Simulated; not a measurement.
# CP (doublet): wave-function methods side by side at distance C1–P2 = 1.390 Å, 6-31G, part 2 of 2

Gaussian basis; 6-31G, core rule «outside noble gas», up to 6 orbitals frozen. Earlier steps stand in the parts before.

## Step 10: CCSDTQ on ROHF

The input, in.yaml:

```yaml
crystal:
  periodic: [false, false, false]
  atoms:
    - {symbol: C, position_ang: [0.000000, 0.000000, 0.000000]}
    - {symbol: P, position_ang: [0.000000, 0.000000, 1.390000]}
basis:
  gaussian: {orbitals: 6-31G}
magnetization: {spin_polarized: false, initial_magnetization: 1}
correlation: {method: ccsdtq, electrons: outside_noble_gas}
```

On the command line:

```sh
> dft run in.yaml --threads 1 --pin off --events-out ev --progress --plain --max-ram 2393MiB
```

Output:

```text
Functional definition: HF
  name "HF"
  cite "Fock, Z. Phys. 61, 126 (1930) doi:10.1007/BF01340294"
  parent pbe
  exchange = exact_x
  correlation = 0
455 factors; integrals over basis functions are off by at most 4.5e-8 eV
mean field evaluation 1: about -10293.8050 eV, gradient 1.1e1 eV
mean field evaluation 2: about -10293.8126 eV, gradient 1.1e1 eV
mean field evaluation 4: about -10294.8762 eV, gradient 3.2e0 eV
mean field evaluation 8: about -10295.0696 eV, gradient 9.3e-2 eV
mean field evaluation 16: about -10295.0452 eV, gradient 1.4e0 eV
mean field evaluation 32: about -10295.0619 eV, gradient 9.7e-1 eV
mean field evaluation 64: about -10289.4622 eV, gradient 1.8e-2 eV
mean field evaluation 96: about -10295.0696 eV, gradient 1.8e-2 eV
mean field evaluation 128: about -10288.5053 eV, gradient 1.9e-2 eV
mean field -10295.06963479 eV, -378.3368308298 hartree, gradient 8.8e-7 eV, S^2 0.750000; 4 other end points of the search recorded, 0 dependent functions left out
mean field evaluation 160: about -10295.5480 eV, gradient 1.8e-2 eV
determinant -10295.06963479 eV, -378.3368308298 hartree, with singles and doubles -10299.23894136 eV, -378.4900500200 hartree
determinant -10293.16206899 eV, -378.2667290797 hartree, with singles and doubles -10296.60859992 eV, -378.3933867550 hartree
6 core orbitals not correlated: weight in the atoms' cores, before any rotation towards them, 1.000 or more for the frozen orbitals, at most 0.000 for the correlated occupied ones
reference -10295.06963479 eV, -378.3368308298 hartree; 5, 4 occupied and 11, 12 virtual orbitals, 455 factors
second order -3.78214052 eV of doubles, -0.04788810 eV of singles
cycle   1  -3.81486868 eV  change    1.8e-2 eV  update   9.4e-2
cycle   2  -4.12213213 eV  change   -3.1e-1 eV  update   5.0e-2
cycle   3  -4.32577438 eV  change   -2.0e-1 eV  update   3.2e-2
cycle   4  -4.32770590 eV  change   -1.9e-3 eV  update   1.3e-2
cycle   5  -4.34272843 eV  change   -1.5e-2 eV  update   8.7e-3
cycle   6  -4.34290953 eV  change   -1.8e-4 eV  update   4.5e-3
cycle   7  -4.34798719 eV  change   -5.1e-3 eV  update   3.0e-3
cycle   8  -4.35265080 eV  change   -4.7e-3 eV  update   1.3e-3
cycle   9  -4.35274146 eV  change   -9.1e-5 eV  update   5.9e-4
cycle  10  -4.35304637 eV  change   -3.0e-4 eV  update   3.7e-4
cycle  11  -4.35316468 eV  change   -1.2e-4 eV  update   2.0e-4
cycle  12  -4.35296035 eV  change    2.0e-4 eV  update   1.0e-4
cycle  13  -4.35306276 eV  change   -1.0e-4 eV  update   5.2e-5
cycle  14  -4.35308630 eV  change   -2.4e-5 eV  update   1.6e-5
cycle  15  -4.35307728 eV  change    9.0e-6 eV  update   7.5e-6
cycle  16  -4.35307827 eV  change   -9.9e-7 eV  update   3.3e-6
cycle  17  -4.35308004 eV  change   -1.8e-6 eV  update   1.4e-6
cycle  18  -4.35308079 eV  change   -7.5e-7 eV  update   8.0e-7
cycle  19  -4.35308226 eV  change   -1.5e-6 eV  update   4.6e-7
cycle  20  -4.35308275 eV  change   -4.9e-7 eV  update   2.8e-7
Total energy: -10299.42271754 eV, -378.4968036703 hartree
```

Wall time 27 s (1 thread of AMD EPYC 9B14, shared host); peak memory 0.32 GiB.

From the report: correlation -4.3531 eV; T1 0.034; largest double amplitude 0.12.

## Step 11: CCSDTQ on UHF

Edit in.yaml of step 10 so:

```diff
@@ -7,3 +7,3 @@
   gaussian: {orbitals: 6-31G}
-magnetization: {spin_polarized: false, initial_magnetization: 1}
+magnetization: {spin_polarized: true, initial_magnetization: 1}
 correlation: {method: ccsdtq, electrons: outside_noble_gas}
```

Launched as before.

Output:

```text
Functional definition: HF
  name "HF"
  cite "Fock, Z. Phys. 61, 126 (1930) doi:10.1007/BF01340294"
  parent pbe
  exchange = exact_x
  correlation = 0
455 factors; integrals over basis functions are off by at most 4.5e-8 eV
mean field evaluation 1: about -10293.8509 eV, gradient 9.1e0 eV
mean field evaluation 2: about -10293.8587 eV, gradient 9.1e0 eV
mean field evaluation 4: about -10294.8760 eV, gradient 2.8e0 eV
mean field evaluation 8: about -10295.4802 eV, gradient 8.0e-1 eV
mean field evaluation 16: about -10295.5480 eV, gradient 1.4e-6 eV
mean field evaluation 32: about -10293.1756 eV, gradient 1.5e-1 eV
mean field evaluation 64: about -10293.1567 eV, gradient 1.1e0 eV
mean field evaluation 96: about -10285.3441 eV, gradient 9.8e0 eV
mean field evaluation 128: about -10289.6460 eV, gradient 7.5e-2 eV
mean field evaluation 160: about -10293.1669 eV, gradient 4.7e-2 eV
mean field evaluation 192: about -10288.4138 eV, gradient 2.8e0 eV
mean field -10295.54797997 eV, -378.3544096910 hartree, gradient 1.4e-6 eV, S^2 1.216589; 5 other end points of the search recorded, 0 dependent functions left out
determinant -10295.54797997 eV, -378.3544096910 hartree, with singles and doubles -10299.24088618 eV, -378.4901214910 hartree
determinant -10293.17649921 eV, -378.2672593803 hartree, with singles and doubles -10296.60910836 eV, -378.3934054400 hartree
6 core orbitals not correlated: weight in the atoms' cores, before any rotation towards them, 1.000 or more for the frozen orbitals, at most 0.000 for the correlated occupied ones
reference -10295.54797997 eV, -378.3544096910 hartree; 5, 4 occupied and 11, 12 virtual orbitals, 455 factors
second order -2.79972455 eV of doubles, -0.00000000 eV of singles
cycle   1  -2.99837891 eV  change   -2.0e-1 eV  update   1.0e-1
cycle   2  -3.41225722 eV  change   -4.1e-1 eV  update   6.3e-2
cycle   3  -3.77156103 eV  change   -3.6e-1 eV  update   5.0e-2
cycle   4  -3.82298763 eV  change   -5.1e-2 eV  update   2.2e-2
cycle   5  -3.84649472 eV  change   -2.4e-2 eV  update   1.2e-2
cycle   6  -3.86267331 eV  change   -1.6e-2 eV  update   6.1e-3
cycle   7  -3.86858335 eV  change   -5.9e-3 eV  update   3.5e-3
cycle   8  -3.87115214 eV  change   -2.6e-3 eV  update   1.8e-3
cycle   9  -3.87585422 eV  change   -4.7e-3 eV  update   9.1e-4
cycle  10  -3.87503589 eV  change    8.2e-4 eV  update   6.0e-4
cycle  11  -3.87511058 eV  change   -7.5e-5 eV  update   3.8e-4
cycle  12  -3.87485479 eV  change    2.6e-4 eV  update   1.8e-4
cycle  13  -3.87491007 eV  change   -5.5e-5 eV  update   8.0e-5
cycle  14  -3.87502113 eV  change   -1.1e-4 eV  update   3.7e-5
cycle  15  -3.87507666 eV  change   -5.6e-5 eV  update   1.6e-5
cycle  16  -3.87506685 eV  change    9.8e-6 eV  update   6.7e-6
cycle  17  -3.87505847 eV  change    8.4e-6 eV  update   3.3e-6
cycle  18  -3.87505653 eV  change    1.9e-6 eV  update   1.6e-6
cycle  19  -3.87505628 eV  change    2.5e-7 eV  update   9.3e-7
Total energy: -10299.42303626 eV, -378.4968153827 hartree
```

Wall time 26 s (1 thread of AMD EPYC 9B14, shared host); peak memory 0.32 GiB.

From the report: ⟨S²⟩ of the determinant 1.217 (pure doublet: 0.75); correlation -3.8751 eV; T1 0.078; largest double amplitude 0.13.

## Step 12: CASSCF and MRCISD+Q, 3 electrons in 3 orbitals

The input, in.yaml:

```yaml
crystal:
  periodic: [false, false, false]
  atoms:
    - {symbol: C, position_ang: [0.000000, 0.000000, 0.000000]}
    - {symbol: P, position_ang: [0.000000, 0.000000, 1.390000]}
basis:
  gaussian: {orbitals: 6-31G}
magnetization: {spin_polarized: false, initial_magnetization: 1}
correlation: {method: fic_mrcisd_q, electrons: outside_noble_gas, active_space: {window: {electrons: 3, orbitals: 3}}}
```

The command is unchanged.

Output:

```text
Functional definition: HF
  name "HF"
  cite "Fock, Z. Phys. 61, 126 (1930) doi:10.1007/BF01340294"
  parent pbe
  exchange = exact_x
  correlation = 0
267 factors; integrals over basis functions are off by at most 1.0e-4 eV
mean field evaluation 1: about -10293.8050 eV, gradient 1.1e1 eV
mean field evaluation 2: about -10293.8125 eV, gradient 1.1e1 eV
mean field evaluation 4: about -10294.8760 eV, gradient 3.2e0 eV
mean field evaluation 8: about -10295.0694 eV, gradient 9.3e-2 eV
mean field evaluation 16: about -10293.1619 eV, gradient 3.3e-2 eV
mean field evaluation 32: about -10291.8242 eV, gradient 3.0e1 eV
mean field -10295.06950807 eV, -378.3368261729 hartree, gradient 8.9e-7 eV, S^2 0.750000; 4 other end points of the search recorded, 0 dependent functions left out
reference -10295.06950807 eV, -378.3368261729 hartree; 11, 10 occupied and 11, 12 virtual orbitals, 267 factors
state -10295.84778331 eV, -378.3654272602 hartree
contracted CI cycle   1: correlation 0.00000000 eV, 0.0000000000 hartree, residual 1.26e1 eV
contracted CI cycle   2: correlation -2.96715278 eV, -0.1090408533 hartree, residual 2.88e0 eV
contracted CI cycle   3: correlation -3.17917301 eV, -0.1168324531 hartree, residual 1.05e0 eV
contracted CI cycle   4: correlation -3.20680479 eV, -0.1178479023 hartree, residual 4.17e-1 eV
contracted CI cycle   5: correlation -3.21133473 eV, -0.1180143744 hartree, residual 1.65e-1 eV
contracted CI cycle   6: correlation -3.21207971 eV, -0.1180417520 hartree, residual 6.48e-2 eV
contracted CI cycle   7: correlation -3.21222386 eV, -0.1180470496 hartree, residual 2.84e-2 eV
contracted CI cycle   8: correlation -3.21225076 eV, -0.1180480380 hartree, residual 1.04e-2 eV
contracted CI cycle   9: correlation -3.21225331 eV, -0.1180481318 hartree, residual 3.08e-3 eV
contracted CI cycle  10: correlation -3.21225353 eV, -0.1180481399 hartree, residual 8.72e-4 eV
state -10295.84778331 eV, -378.3654272602 hartree; corrected -10299.37010565 eV, -378.4948702189 hartree
Total energy: -10299.37010565 eV, -378.4948702189 hartree
```

Wall time 0.51 s (1 thread of AMD EPYC 9B14, shared host).

From the report: 5 determinants; active occupations 1.91, 1.00, 0.09.

## Step 13: CASSCF and NEVPT2, 3 electrons in 3 orbitals

The input, in.yaml:

```yaml
crystal:
  periodic: [false, false, false]
  atoms:
    - {symbol: C, position_ang: [0.000000, 0.000000, 0.000000]}
    - {symbol: P, position_ang: [0.000000, 0.000000, 1.390000]}
basis:
  gaussian: {orbitals: 6-31G}
magnetization: {spin_polarized: false, initial_magnetization: 1}
correlation: {method: sc_nevpt2, electrons: outside_noble_gas, active_space: {window: {electrons: 3, orbitals: 3}}}
```

Launched as before.

Output:

```text
Functional definition: HF
  name "HF"
  cite "Fock, Z. Phys. 61, 126 (1930) doi:10.1007/BF01340294"
  parent pbe
  exchange = exact_x
  correlation = 0
267 factors; integrals over basis functions are off by at most 1.0e-4 eV
mean field evaluation 1: about -10293.8050 eV, gradient 1.1e1 eV
mean field evaluation 2: about -10293.8125 eV, gradient 1.1e1 eV
mean field evaluation 4: about -10294.8760 eV, gradient 3.2e0 eV
mean field evaluation 8: about -10295.0694 eV, gradient 9.3e-2 eV
mean field evaluation 16: about -10293.1619 eV, gradient 3.3e-2 eV
mean field evaluation 32: about -10291.8242 eV, gradient 3.0e1 eV
mean field -10295.06950807 eV, -378.3368261729 hartree, gradient 8.9e-7 eV, S^2 0.750000; 4 other end points of the search recorded, 0 dependent functions left out
reference -10295.06950807 eV, -378.3368261729 hartree; 11, 10 occupied and 11, 12 virtual orbitals, 267 factors
state -10295.84778331 eV, -378.3654272602 hartree
state -10295.84778331 eV, -378.3654272602 hartree; corrected -10298.92097665 eV, -378.4783650324 hartree
Total energy: -10298.92097665 eV, -378.4783650324 hartree
```

Run time: 0.33 s. Hardware: 1 thread of AMD EPYC 9B14, shared host.

From the report: 5 determinants; active occupations 1.91, 1.00, 0.09.

## Step 14: CASSCF and MRCISD+Q, 9 electrons in 8 orbitals

The input, in.yaml:

```yaml
crystal:
  periodic: [false, false, false]
  atoms:
    - {symbol: C, position_ang: [0.000000, 0.000000, 0.000000]}
    - {symbol: P, position_ang: [0.000000, 0.000000, 1.390000]}
basis:
  gaussian: {orbitals: 6-31G}
magnetization: {spin_polarized: false, initial_magnetization: 1}
correlation: {method: fic_mrcisd_q, electrons: outside_noble_gas, active_space: {window: {electrons: 9, orbitals: 8}, shells: [{species: C, l: s, shell: 2}, {species: C, l: p, shell: 2}, {species: P, l: s, shell: 3}, {species: P, l: p, shell: 3}]}}
```

The command is unchanged.

Output:

```text
Functional definition: HF
  name "HF"
  cite "Fock, Z. Phys. 61, 126 (1930) doi:10.1007/BF01340294"
  parent pbe
  exchange = exact_x
  correlation = 0
455 factors; integrals over basis functions are off by at most 4.5e-8 eV
mean field evaluation 1: about -10293.8050 eV, gradient 1.1e1 eV
mean field evaluation 2: about -10293.8126 eV, gradient 1.1e1 eV
mean field evaluation 4: about -10294.8762 eV, gradient 3.2e0 eV
mean field evaluation 8: about -10295.0696 eV, gradient 9.3e-2 eV
mean field evaluation 16: about -10293.1621 eV, gradient 3.4e-2 eV
mean field evaluation 32: about -10291.8243 eV, gradient 3.0e1 eV
mean field -10295.06963479 eV, -378.3368308298 hartree, gradient 8.8e-7 eV, S^2 0.750000; 4 other end points of the search recorded, 0 dependent functions left out
reference -10295.06963479 eV, -378.3368308298 hartree; 11, 10 occupied and 11, 12 virtual orbitals, 455 factors
state -10298.29260055 eV, -378.4552726366 hartree
contracted CI cycle   1: correlation 0.00000000 eV, 0.0000000000 hartree, residual 7.47e0 eV
contracted CI cycle   2: correlation -1.05019714 eV, -0.0385940332 hartree, residual 1.52e0 eV
contracted CI cycle   3: correlation -1.09092494 eV, -0.0400907519 hartree, residual 3.47e-1 eV
contracted CI cycle   4: correlation -1.09310842 eV, -0.0401709937 hartree, residual 8.38e-2 eV
contracted CI cycle   5: correlation -1.09323454 eV, -0.0401756282 hartree, residual 1.90e-2 eV
contracted CI cycle   6: correlation -1.09324088 eV, -0.0401758614 hartree, residual 4.33e-3 eV
contracted CI cycle   7: correlation -1.09324120 eV, -0.0401758729 hartree, residual 1.02e-3 eV
state -10298.29260055 eV, -378.4552726366 hartree; corrected -10299.41215863 eV, -378.4964156373 hartree
Total energy: -10299.41215863 eV, -378.4964156373 hartree
Checks for a lower state left out: starts, orbital_swaps
```

Wall time 2 s (1 thread of AMD EPYC 9B14, shared host).

From the report: 1,000 determinants; active occupations 1.99, 1.97, 1.91, 1.91, 1.01, 0.09, 0.09, 0.02.

## Step 15: CASSCF and NEVPT2, 9 electrons in 8 orbitals

The input, in.yaml:

```yaml
crystal:
  periodic: [false, false, false]
  atoms:
    - {symbol: C, position_ang: [0.000000, 0.000000, 0.000000]}
    - {symbol: P, position_ang: [0.000000, 0.000000, 1.390000]}
basis:
  gaussian: {orbitals: 6-31G}
magnetization: {spin_polarized: false, initial_magnetization: 1}
correlation: {method: sc_nevpt2, electrons: outside_noble_gas, active_space: {window: {electrons: 9, orbitals: 8}, shells: [{species: C, l: s, shell: 2}, {species: C, l: p, shell: 2}, {species: P, l: s, shell: 3}, {species: P, l: p, shell: 3}]}}
```

Launched as before.

Output:

```text
Functional definition: HF
  name "HF"
  cite "Fock, Z. Phys. 61, 126 (1930) doi:10.1007/BF01340294"
  parent pbe
  exchange = exact_x
  correlation = 0
455 factors; integrals over basis functions are off by at most 4.5e-8 eV
mean field evaluation 1: about -10293.8050 eV, gradient 1.1e1 eV
mean field evaluation 2: about -10293.8126 eV, gradient 1.1e1 eV
mean field evaluation 4: about -10294.8762 eV, gradient 3.2e0 eV
mean field evaluation 8: about -10295.0696 eV, gradient 9.3e-2 eV
mean field evaluation 16: about -10293.1621 eV, gradient 3.4e-2 eV
mean field evaluation 32: about -10291.8243 eV, gradient 3.0e1 eV
mean field -10295.06963479 eV, -378.3368308298 hartree, gradient 8.8e-7 eV, S^2 0.750000; 4 other end points of the search recorded, 0 dependent functions left out
reference -10295.06963479 eV, -378.3368308298 hartree; 11, 10 occupied and 11, 12 virtual orbitals, 455 factors
state -10298.29260055 eV, -378.4552726366 hartree
state -10298.29260055 eV, -378.4552726366 hartree; corrected -10299.11025984 eV, -378.4853210614 hartree
Total energy: -10299.11025984 eV, -378.4853210614 hartree
Checks for a lower state left out: starts, orbital_swaps
```

Run time: 1.4 s. Hardware: 1 thread of AMD EPYC 9B14, shared host.

From the report: 1,000 determinants; active occupations 1.99, 1.97, 1.91, 1.91, 1.01, 0.09, 0.09, 0.02.

## Step 16: Full CI

The input, in.yaml:

```yaml
crystal:
  periodic: [false, false, false]
  atoms:
    - {symbol: C, position_ang: [0.000000, 0.000000, 0.000000]}
    - {symbol: P, position_ang: [0.000000, 0.000000, 1.390000]}
basis:
  gaussian: {orbitals: 6-31G}
magnetization: {spin_polarized: false, initial_magnetization: 1}
correlation: {method: fci, electrons: outside_noble_gas}
```

Launched as before.

Output:

```text
Functional definition: HF
  name "HF"
  cite "Fock, Z. Phys. 61, 126 (1930) doi:10.1007/BF01340294"
  parent pbe
  exchange = exact_x
  correlation = 0
455 factors; integrals over basis functions are off by at most 4.5e-8 eV
mean field evaluation 1: about -10293.8050 eV, gradient 1.1e1 eV
mean field evaluation 2: about -10293.8126 eV, gradient 1.1e1 eV
mean field evaluation 4: about -10294.8762 eV, gradient 3.2e0 eV
mean field evaluation 8: about -10295.0696 eV, gradient 9.3e-2 eV
mean field evaluation 16: about -10293.1621 eV, gradient 3.4e-2 eV
mean field evaluation 32: about -10291.8243 eV, gradient 3.0e1 eV
mean field -10295.06963479 eV, -378.3368308298 hartree, gradient 8.8e-7 eV, S^2 0.750000; 4 other end points of the search recorded, 0 dependent functions left out
mean field evaluation 64: about -10294.9118 eV, gradient 4.9e0 eV
determinant -10295.06963479 eV, -378.3368308298 hartree, with singles and doubles -10299.23896760 eV, -378.4900509842 hartree
determinant -10293.16206899 eV, -378.2667290797 hartree, with singles and doubles -10296.60862652 eV, -378.3933877326 hartree
6 core orbitals not correlated: weight in the atoms' cores, before any rotation towards them, 1.000 or more for the frozen orbitals, at most 0.000 for the correlated occupied ones
reference -10295.06963479 eV, -378.3368308298 hartree; 5, 4 occupied and 11, 12 virtual orbitals, 455 factors
state -10299.42596200 eV, -378.4969229017 hartree
Total energy: -10299.42596200 eV, -378.4969229017 hartree
```

Run time: 16 s. Hardware: 1 thread of AMD EPYC 9B14, shared host; peak memory 0.29 GiB.

From the report: 1,989,600 determinants, symmetry A1.

## Step 17: How many determinants matter

Natural occupations of the FCI state about the gap (report; correlated orbitals 1 to 10): 1.984, 1.952, 1.905, 1.905, 1.007, 0.094, 0.094, 0.021, 0.009, 0.006. The count of effectively unpaired electrons, Σ n²(2 − n)², is 1.14; a single determinant of this spin has 1.

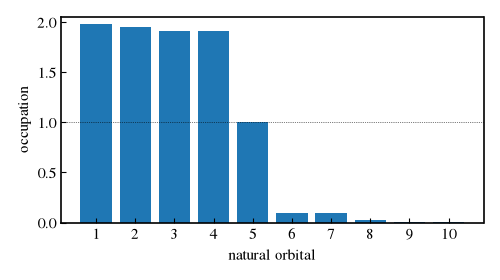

Natural occupations of the FCI state.

## Step 18: The ladder

The yardstick is full CI for this spin, exact in this basis with these frozen cores. Rows without a time come out of other runs: HF, MP2 and CCSD of CCSD(T), CCSDT of CCSDT(Q), CASSCF and MRCISD of the multireference runs.

Differences are taken before rounding.

| method | energy from the lowest RHF (kJ/mol) | from FCI (kJ/mol) | time |
| --- | --- | --- | --- |
| RHF | 0.0 | +420.3 |  |
| UHF | -46.2 | +374.2 |  |
| RMP2 | -369.5 | +50.8 |  |
| UMP2 | -316.3 | +104.0 |  |
| CISD | -373.4 | +46.9 | 0.42 s |
| RCCSD | -402.7 | +17.6 |  |
| UCCSD | -403.9 | +16.5 |  |
| RCCSD(T) | -415.9 | +4.4 | 0.63 s |
| UCCSD(T) | -414.5 | +5.8 | 0.57 s |
| BCCD(T) | -415.8 | +4.6 | 0.66 s |
| RCCSDT | -417.5 | +2.9 |  |
| UCCSDT | -417.3 | +3.0 |  |
| CISDTQ | -417.9 | +2.4 | 2.5 s |
| RCCSDT(Q) | -420.2 | +0.1 | 3.1 s |
| UCCSDT(Q) | -419.8 | +0.6 | 2.9 s |
| RCCSDTQ | -420.0 | +0.3 | 27 s |
| UCCSDTQ | -420.1 | +0.3 | 26 s |
| CASSCF pair | -75.1 | +345.2 |  |
| NEVPT2 pair | -371.6 | +48.7 | 0.33 s |
| MRCISD pair | -385.0 | +35.3 |  |
| MRCISD+Q pair | -414.9 | +5.4 | 0.51 s |
| CASSCF valence | -311.0 | +109.4 |  |
| NEVPT2 valence | -389.9 | +30.5 | 1.4 s |
| MRCISD valence | -416.5 | +3.9 |  |
| MRCISD+Q valence | -419.0 | +1.3 | 2 s |
| FCI | -420.3 | 0 | 16 s |

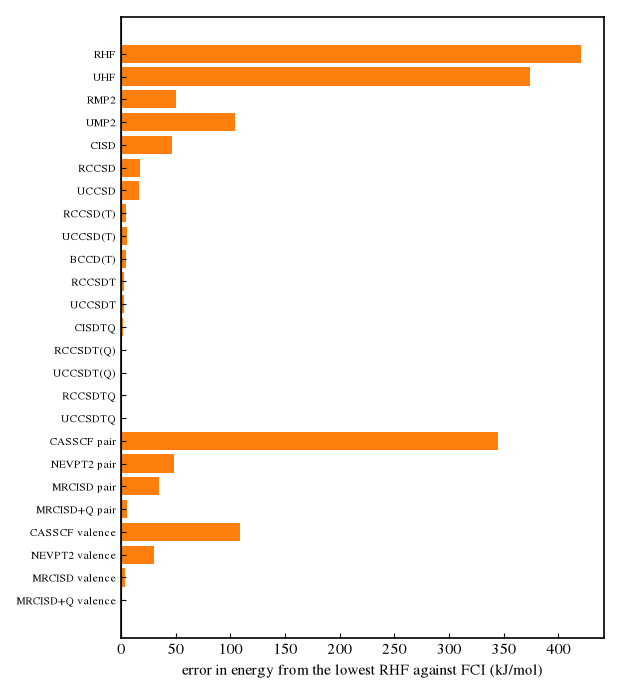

Error of each method against FCI.

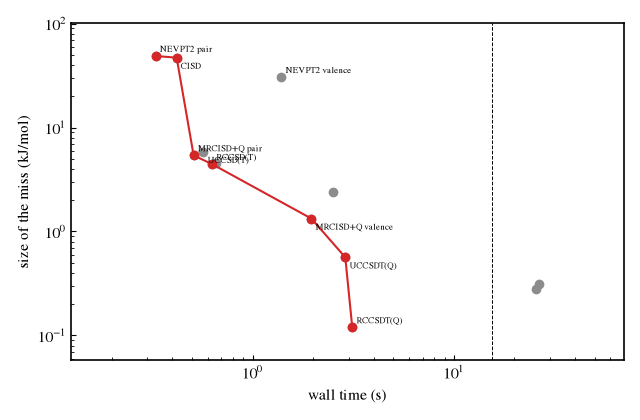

Accuracy for the time spent; red marks the levels that beat every quicker one drawn (of those quicker than the yardstick), and the dashed line is the time of FCI. Only those levels and the largest misses are named. Times are from a shared host.

## Step 19: Results

What follows sums up all 2 parts.

| quantity | value |
| --- | --- |
| FCI below the RHF energy | -4.3565 eV |
| RMP2 from FCI | +50.8 kJ/mol |
| UMP2 from FCI | +104.0 kJ/mol |
| RCCSD from FCI | +17.6 kJ/mol |
| RCCSD(T) from FCI | +4.4 kJ/mol |
| UCCSD(T) from FCI | +5.8 kJ/mol |
| RCCSDT(Q) from FCI | +0.1 kJ/mol |
| UCCSDT(Q) from FCI | +0.6 kJ/mol |
| NEVPT2 pair from FCI | +48.7 kJ/mol |
| MRCISD+Q pair from FCI | +5.4 kJ/mol |
| NEVPT2 valence from FCI | +30.5 kJ/mol |
| levels within 1 kcal/mol (43 meV) | RCCSDT, UCCSDT, CISDTQ, RCCSDT(Q), UCCSDT(Q), RCCSDTQ, UCCSDTQ, MRCISD valence, MRCISD+Q valence |
| T1 diagnostic | 0.036 |
| effectively unpaired electrons | 1.14 |

RCCSD(T) lands +4.4 kJ/mol from the yardstick (1.1 % of the correlation energy). One determinant dominates. Of the multireference levels listed MRCISD+Q valence comes nearest in total energy (+1.3 kJ/mol), which doesn't show that its space is the better one. These misses are within one basis, not against nature; the frozen cores of restricted and unrestricted runs differ, which can shift their rows.

RCCSDT(Q) reaches 0.1 kJ/mol from the reference in 3.1 s, where FCI took 16 s; the quickest level in the cost chart, NEVPT2 pair, takes 0.33 s and misses by 48.7 kJ/mol.
